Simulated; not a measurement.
## STM study: VIr(101) (P4/mmm bulk, 5 atomic planes (those closer than 0.6 Å count as one), 9 Å, VIr-terminated)

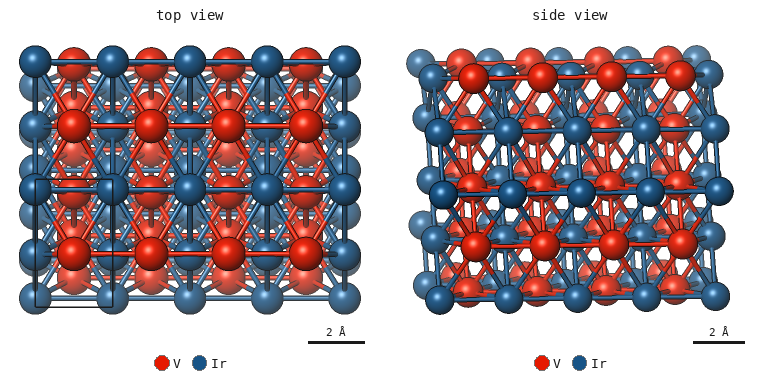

The relaxed structure from above and from the side.

All numbers here come from DFT PBE, scalar-relativistic, plane waves, PAW. Cutoff 420 eV, 18 × 11 k-points, Gaussian smearing 0.1 eV, dipole correction. The slab is a cut without reconstruction beyond its cell, at the source's lattice constants, with its lower half held fixed and the rest relaxed. Collinear spin, no moment kept. Spin–orbit coupling is left out; with Ir it can shift levels and gaps. The run warns that the functional's potential is rough in the thin density of the vacuum, where the tip is; weak contrasts and barriers may feel it.

The STM signal is simulated in the Tersoff–Hamann approximation. Bias windows are sharp sums over the levels of the k mesh.

```
CELL_PARAMETERS angstrom
2.76974 0.00000 0.00000
0.00000 4.58271 0.00000
0.00000 0.00000 25.82649
ATOMIC_POSITIONS crystal
V 0.50000 0.86529 0.32912
Ir 0.00000 0.36529 0.32912
V 0.50000 0.23057 0.41456
Ir 0.00000 0.73057 0.41456
V 0.50000 0.55839 0.49877
Ir 0.00000 0.06965 0.49980
V 0.50000 0.89821 0.57964
Ir 0.00000 0.41135 0.58942
V 0.50000 0.41672 0.67269
Ir 0.00000 0.91987 0.66245
```

### 1. One image

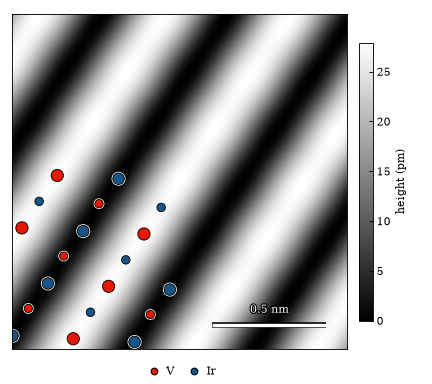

Constant-current image at a set point of 1.2 × 10⁻⁴ e/Å³ of this surface, sample bias +1.00 V. The atoms seen from above are drawn over one corner (deeper ones smaller).

> What lies under the maxima and minima of this image?

The brightest spots lie over the top V atoms and the sites above the Ir atoms 2.2 Å below the top plane; the darkest points are over the top Ir atoms and the sites above the V atoms 2.4 Å below the top plane. The corrugation is 28 pm at a mean tip height of 4.0 Å.

### 2. Approach curves

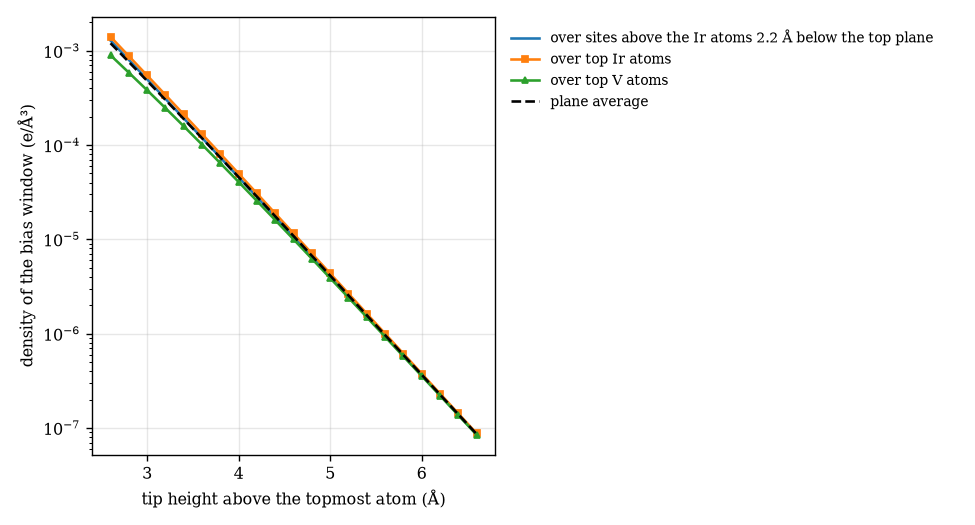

Approach curves over this surface at a sample bias of −1.00 V.

> Estimate the decay constant and the apparent barrier, and compare with the vacuum level, which the run puts 4.49 eV above zero bias.

Near 4 Å the plane average falls as exp(−2.38 z/Å), a factor of 11 per ångström, which gives an apparent barrier of 5.4 eV (0.952 eV Å² times the slope squared). The apparent barrier is above 4.49 eV. At 4 Å the 0.25 eV of states nearest the highest filled state carry 22 % of the density, so deeper states, or ones away from the zone centre, set the barrier.

### 3. States by depth

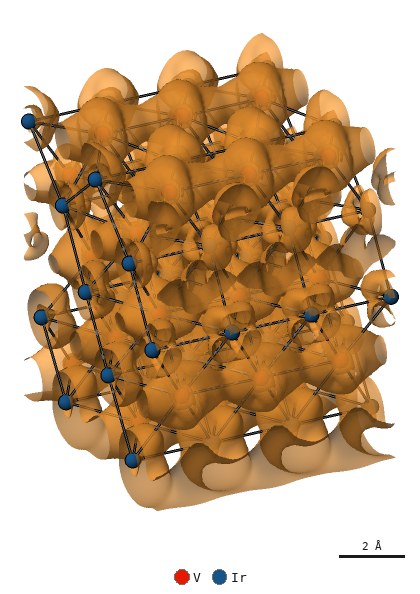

Density of all states between −0.25 and 0.00 eV (zero: the Fermi level) of this surface: orange isosurface at 1.3 × 10⁻² e/Å³, seen from the side, tilted.

The picture shows the smooth PAW orbitals' density alone, which lacks about 33 % of these states' charge, near the nuclei; the shares below count all of it.

> Where in the slab do these states sit?

The window holds 2.7 states per cell. Shares by plane (space cut midway between planes), top to bottom: VIr 20 %, VIr 14 %, VIr 17 %, VIr 19 %, VIr 30 %; the outer planes' shares include the vacuum, and density in a gap between layers is shared out between the planes on either side.

### 4. Bias series

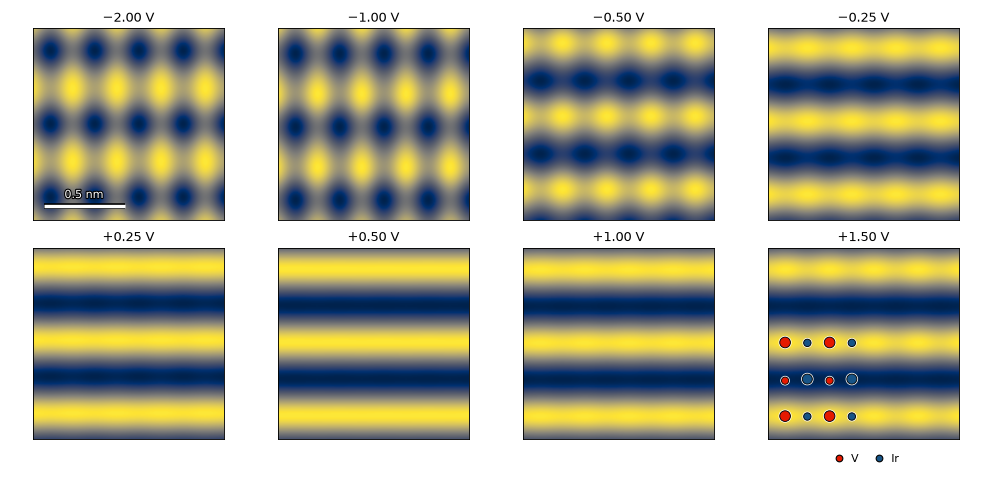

Constant-height images of this surface at 8 sample biases, each on its own colour scale; the last has the atoms seen from above drawn over one corner (deeper ones smaller).

> How do the images change with bias?

```json
{"bias": "−2.00 V", "height (Å)": "4.5", "bright/dark": "1.2", "brightest over": "top Ir atoms"}
{"bias": "−1.00 V", "height (Å)": "4.5", "bright/dark": "1.2", "brightest over": "top Ir atoms"}
{"bias": "−0.50 V", "height (Å)": "4.5", "bright/dark": "1.3", "brightest over": "sites above the Ir atoms 2.2 Å below the top plane"}
{"bias": "−0.25 V", "height (Å)": "4.5", "bright/dark": "1.6", "brightest over": "sites above the Ir atoms 2.2 Å below the top plane"}
{"bias": "+0.25 V", "height (Å)": "4.5", "bright/dark": "1.7", "brightest over": "sites above the Ir atoms 2.2 Å below the top plane and top V atoms"}
{"bias": "+0.50 V", "height (Å)": "4.5", "bright/dark": "1.5", "brightest over": "top V atoms and sites above the Ir atoms 2.2 Å below the top plane"}
{"bias": "+1.00 V", "height (Å)": "4.5", "bright/dark": "1.6", "brightest over": "top V atoms and sites above the Ir atoms 2.2 Å below the top plane"}
{"bias": "+1.50 V", "height (Å)": "4.5", "bright/dark": "1.6", "brightest over": "top V atoms"}
```

The slab has states at the Fermi level, so this model gives a current down to small biases. Its work function (top face) is 4.49 eV.

The weakest contrasts here depend on the k mesh and on the tip.

Time and hardware: of two timed runs behind this (inputs of 10 atoms), the shorter took 8.3 min of wall time and the longer 12 min, on 2 threads of AMD EPYC 9R45 (Zen 5). For example: PBE relaxation, 8.3 min. Launch command: `dft run input.yaml --threads 2 --pin off --max-ram 4423MiB --backend cpu --events-out ev --progress --plain --runs-dir out`. The hosts were shared with other jobs. The program was a development build.
